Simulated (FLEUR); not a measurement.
# Energy of TiMoC2 along an even scaling of the cell

System: TiMoC2 (4 atoms in the cell).
Method: Kohn-Sham DFT of a periodic cell, PBEsol, all-electron, no spin polarisation (FLEUR MaX-R8.1 (later development tree)).

The 7 runs differ only in the geometry, by an even scaling of the cell at fixed fractional positions. The structure derives from a Materials Project entry.

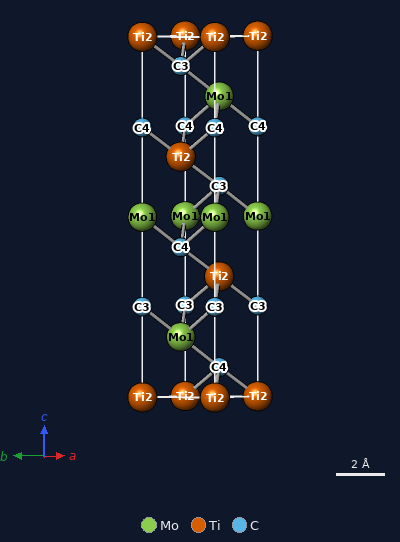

Figure 1. The structure of run 4 (ball-and-stick view of the cell 3 times as large as that of the calculation, set on its symmetry axes, seen at an oblique angle; atoms are numbered from 1 in the order of the input). An atom can appear more than once, as a periodic image.

**Input of run 4**
```
<?xml version="1.0" encoding="UTF-8" standalone="no"?>
<fleurInput fleurInputVersion="0.39">
   <comment>
      TiMoC2                                                                                              
   </comment>
   <calculationSetup>
      <cutoffs Kmax="4.71" Gmax="14.6" GmaxXC="14.6" numbands="0"/>
      <scfLoop itmax="60" minDistance="0.00001" maxIterBroyd="15" imix="Anderson" alpha="0.05" precondParam="0.0" spinf="2.0" sdNocoIR="T"/>
      <coreElectrons ctail="T" frcor="F" kcrel="0" coretail_lmax="0"/>
      <xcFunctional name="PBEs" relativisticCorrections="F"/>
      <magnetism jspins="1"/>
      <soc l_soc="F" theta="0.0" phi="0.0" spav="F"/>
      <expertModes spex="0" secvar="F"/>
      <geometryOptimization l_f="T" forcealpha="1.0" forcemix="BFGS" epsdisp="0.0005" epsforce="0.0002"/>
      <ldaU l_linMix="F" mixParam="0.05" spinf="1.0"/>
   </calculationSetup>
   <cell>
      <bzIntegration valenceElectrons="34.0" mode="hist" fermiSmearingEnergy="0.00183747">
         <kPointListSelection listName="default-1"/>
         <!-- k-points included here -->
         <xi:include xmlns:xi="http://www.w3.org/2001/XInclude" href="kpts.xml"> </xi:include>
      </bzIntegration>
      <!-- symmetry operations included here -->
      <xi:include xmlns:xi="http://www.w3.org/2001/XInclude" href="sym.xml"> </xi:include>
      <bulkLattice scale="1.0">
         <bravaisMatrix>
            <row-1>    2.8952422421303874     1.6715688878183370     9.5557784795799758</row-1>
            <row-2>   -2.8952422421303874     1.6715688878183370     9.5557784795799758</row-2>
            <row-3>    0.0000000000000000    -3.3431377758256469     9.5557784795799758</row-3>
         </bravaisMatrix>
      </bulkLattice>
   </cell>
   <atomSpecies>
      <species name="Molybdenum (Mo)" element="Mo" atomicNumber="42">
         <mtSphere radius="2.12" gridPoints="725" logIncrement="0.017"/>
         <atomicCutoffs lmax="9" lnonsphr="9"/>
         <electronConfig flipSpins="F">
            <coreConfig>(1s1/2) (2s1/2) (2p1/2) (2p3/2) (3s1/2) (3p1/2) (3p3/2) (3d3/2) (3d5/2)</coreConfig>
            <valenceConfig>(4s1/2) (4p1/2) (4p3/2) (5s1/2) (4d3/2) (4d5/2)</valenceConfig>
            <stateOccupation state="(5s1/2)" spinUp="0.500000" spinDown="0.500000"/>
            <stateOccupation state="(4d3/2)" spinUp="1.000000" spinDown="1.000000"/>
            <stateOccupation state="(4d5/2)" spinUp="1.500000" spinDown="1.500000"/>
         </electronConfig>
         <energyParameters s="5" p="5" d="4" f="4"/>
         <lo type="SCLO" l="0" n="4" eDeriv="0"/>
         <lo type="SCLO" l="1" n="4" eDeriv="0"/>
         <lo type="SCLO" l="1" n="4" eDeriv="1"/>
         <lo type="SCLO" l="2" n="4" eDeriv="2"/>
         <lo type="SCLO" l="3" n="4" eDeriv="2"/>
      </species>
      <species name="Titanium (Ti)" element="Ti" atomicNumber="22">
         <mtSphere radius="2.08" gridPoints="707" logIncrement="0.017"/>
         <atomicCutoffs lmax="9" lnonsphr="9"/>
         <electronConfig flipSpins="F">
            <coreConfig>(1s1/2) (2s1/2) (2p1/2) (2p3/2)</coreConfig>
            <valenceConfig>(3s1/2) (3p1/2) (3p3/2) (4s1/2) (3d3/2) (3d5/2)</valenceConfig>
            <stateOccupation state="(3d3/2)" spinUp="0.400000" spinDown="0.400000"/>
            <stateOccupation state="(3d5/2)" spinUp="0.600000" spinDown="0.600000"/>
         </electronConfig>
         <energyParameters s="4" p="4" d="3" f="4"/>
         <lo type="SCLO" l="0" n="3" eDeriv="0"/>
         <lo type="SCLO" l="1" n="3" eDeriv="0"/>
         <lo type="SCLO" l="1" n="3" eDeriv="1"/>
         <lo type="SCLO" l="2" n="3" eDeriv="2"/>
         <lo type="SCLO" l="3" n="4" eDeriv="2"/>
      </species>
      <species name="Carbon (C)" element="C" atomicNumber="6">
         <mtSphere radius="1.59" gridPoints="543" logIncrement="0.019"/>
         <atomicCutoffs lmax="8" lnonsphr="8"/>
         <electronConfig flipSpins="F">
            <coreConfig>(1s1/2)</coreConfig>
            <valenceConfig>(2s1/2) (2p1/2) (2p3/2)</valenceConfig>
            <stateOccupation state="(2p1/2)" spinUp="0.333333" spinDown="0.333333"/>
            <stateOccupation state="(2p3/2)" spinUp="0.666667" spinDown="0.666667"/>
         </electronConfig>
         <energyParameters s="2" p="2" d="3" f="4"/>
         <lo type="SCLO" l="0" n="2" eDeriv="2"/>
         <lo type="SCLO" l="1" n="2" eDeriv="2"/>
         <lo type="SCLO" l="2" n="3" eDeriv="2"/>
      </species>
   </atomSpecies>
   <atomGroups>
      <atomGroup species="Molybdenum (Mo)">
         <relPos label="                   1">1.000/2.000 1.000/2.000 1.000/2.000</relPos>
         <force calculate="T" relaxXYZ="TTT"/>
      </atomGroup>
      <atomGroup species="Titanium (Ti)">
         <relPos label="                   2">.0000000000 .0000000000 .0000000000</relPos>
         <force calculate="T" relaxXYZ="TTT"/>
      </atomGroup>
      <atomGroup species="Carbon (C)">
         <relPos label="                   3">.2514700000 .2514700000 .2514700000</relPos>
         <relPos label="                   4">-.2514700000 -.2514700000 -.2514700000</relPos>
         <force calculate="T" relaxXYZ="TTT"/>
      </atomGroup>
   </atomGroups>
   <output dos="F" band="F" slice="F">
      <checks vchk="F" cdinf="F"/>
      <bandDOS minEnergy="-.5*Htr" maxEnergy="0.5*Htr" sigma="0.015" storeEVData="T"/>
      <vacuumDOS vacdos="F" integ="F" star="F" nstars="0" locx1="0.0" locy1="0.0" locx2="0.0" locy2="0.0" nstm="0" tworkf="0.0"/>
      <unfoldingBand unfoldBand="F" supercellX="1" supercellY="1" supercellZ="1"/>
      <plotting iplot="0" polar="F">
         <plot TwoD="T" vec1="  1.0  0.0  0.0" vec2="  0.0  1.0  0.0" vec3="  0.0  0.0  1.0" zero="  0.0  0.0  0.0" file="plot"/>
      </plotting>
      <chargeDensitySlicing numkpt="0" minEigenval="0.0" maxEigenval="0.0" nnne="0" pallst="F"/>
      <specialOutput eonly="F"/>
      <moessbauerParams electricFieldGradient="T" isomerShift="T" coreHyperfine="T" valenceHyperfine="T"/>
      <magneticCircularDichroism mcd="F" energyLo="-10.0" energyUp="0.0"/>
   </output>
  <!-- We include the file relax.xml here to enable relaxations (see documentation) -->
  <xi:include xmlns:xi="http://www.w3.org/2001/XInclude" href="relax.xml"> <xi:fallback/> </xi:include>
</fleurInput>
```

Command:
```bash
inpgen -f crystal.txt -profile fastHighL; fleur_MPI
```

Lattice vectors (Å) and fractional positions of run 4:
```
   1.532096    0.884556    5.056700
  -1.532096    0.884556    5.056700
   0.000000   -1.769112    5.056700
Mo  0.500000  0.500000  0.500000
Ti  0.000000  0.000000  0.000000
C   0.251470  0.251470  0.251470
C   0.748530  0.748530  0.748530
```

Run 2 has the same physical settings and fractional positions; its lattice vectors (Å) are:
```
   1.511390    0.872601    4.988358
  -1.511390    0.872601    4.988358
   0.000000   -1.745202    4.988358
```

**Results, with one run withheld**

```tsv
run	volume per atom (Å³)	free energy per atom, from the lowest run given (meV)
1	9.663	7.37
2	9.868	?
3	10.074	0.00
4	10.279	8.71
5	10.485	24.59
6	10.691	46.93
7	10.896	74.99
```

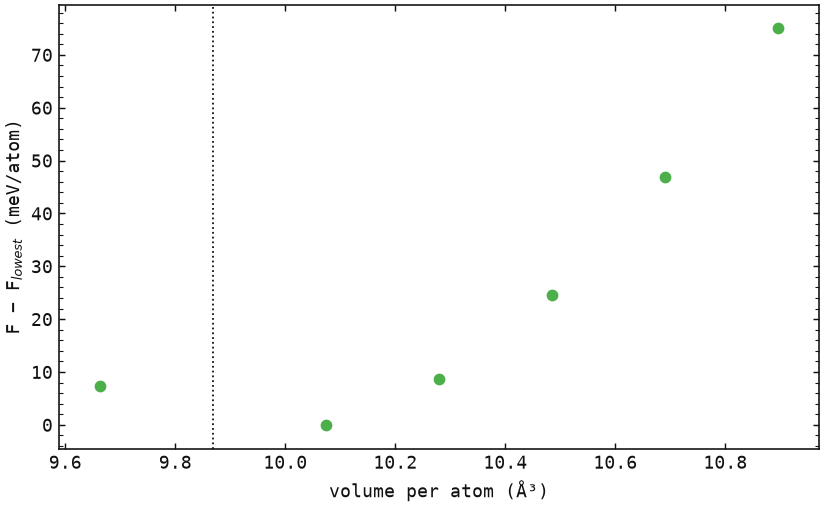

Figure 2. Free energy per atom of the runs given; the dotted line marks run 2.

Estimate the energy of run 2 from the others.

A cubic polynomial in V^(−2/3) (the Birch–Murnaghan form), fitted to the 6 runs given, misses them by at most 0.02 meV per atom. With x = V^(−2/3) − 0.21077 Å⁻², it reads F = 12.292 − 5116.4 x + 4.7551e+05 x² + 1.6909e+05 x³ (meV per atom). At run 2 it gives −0.73 meV per atom, and the run itself gives −0.75. The fit has its minimum at 9.952 Å³ per atom, where V d²F/dV² gives 320 GPa. Cell shape and fractional positions are held, so this is the stiffness under even scaling; the relaxed bulk modulus wasn't computed.

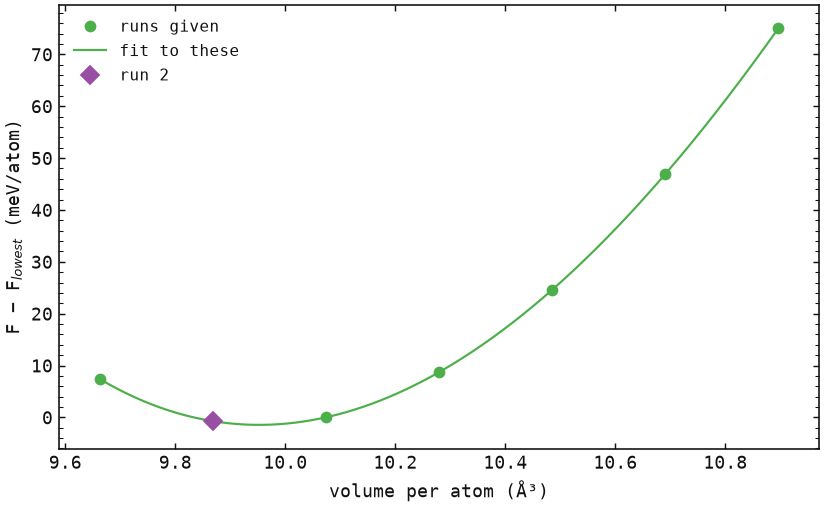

Figure 3. The fit and the withheld run.

**Output (run 2)**
```
Welcome to FLEUR        (www.flapw.de)
      MaX-Release 8.1          (www.max-centre.eu)

 ========== k-point set info ==========
 Selected k-point list: default-1
 k-point list type: mesh
 10 x 10 x 10
 Number of k points: 116

 ------------Calculation Setup---------------------------
 Number of MPI-tasks      :            1
 Number of PE/node        :            1
 Number of OMP-threads    :            1
 Most efficient MPI parallelization for:
           1           2           4          29          58         116
 Additional eigenvalue parallelization possible
 Number of basis functions:          634
 Approximate size of matrices (H+S) per k-point:         0.006 GB
 --------------------------------------------------------

 Iteration:     1   Distance:      34.51627317 me/bohr^3

 Iteration:     2   Distance:      28.09988041 me/bohr^3

 Iteration:     3   Distance:      10.40967788 me/bohr^3

 Iteration:     4   Distance:       9.48331026 me/bohr^3

 Iteration:     5   Distance:       6.97271094 me/bohr^3

 Iteration:     6   Distance:       1.96671509 me/bohr^3

 Iteration:     7   Distance:       1.01409458 me/bohr^3

 Iteration:     8   Distance:       0.91918625 me/bohr^3

 Iteration:     9   Distance:       0.17753667 me/bohr^3

 Iteration:    10   Distance:       0.11258155 me/bohr^3

 Iteration:    11   Distance:       0.04119736 me/bohr^3

 Iteration:    12   Distance:       0.02504892 me/bohr^3

 Iteration:    13   Distance:       0.01479760 me/bohr^3

 Iteration:    14   Distance:       0.00117028 me/bohr^3

 Iteration:    15   Distance:       0.00076906 me/bohr^3

 Iteration:    16   Distance:       0.00065927 me/bohr^3

 Iteration:    17   Distance:       0.00038611 me/bohr^3

 Iteration:    18   Distance:       0.00026427 me/bohr^3

 Iteration:    19   Distance:       0.00009667 me/bohr^3

 Iteration:    20   Distance:       0.00001739 me/bohr^3

 Iteration:    21   Distance:       0.00001511 me/bohr^3

 Iteration:    22   Distance:       0.00000187 me/bohr^3

 ********************************************************************
 Run finished successfully
 Stop message:
   all done
 ********************************************************************
```

Wall-clock times with 4 atoms in the input: PBEsol equation of state (6 runs), 11 to 13 min each; PBEsol single point, 27 min. They ran on one thread of Intel Xeon at 2.5 GHz (Skylake/Cascade Lake). The times give a sense of scale, and aren't a controlled comparison. The hosts were shared, so the times are rough.
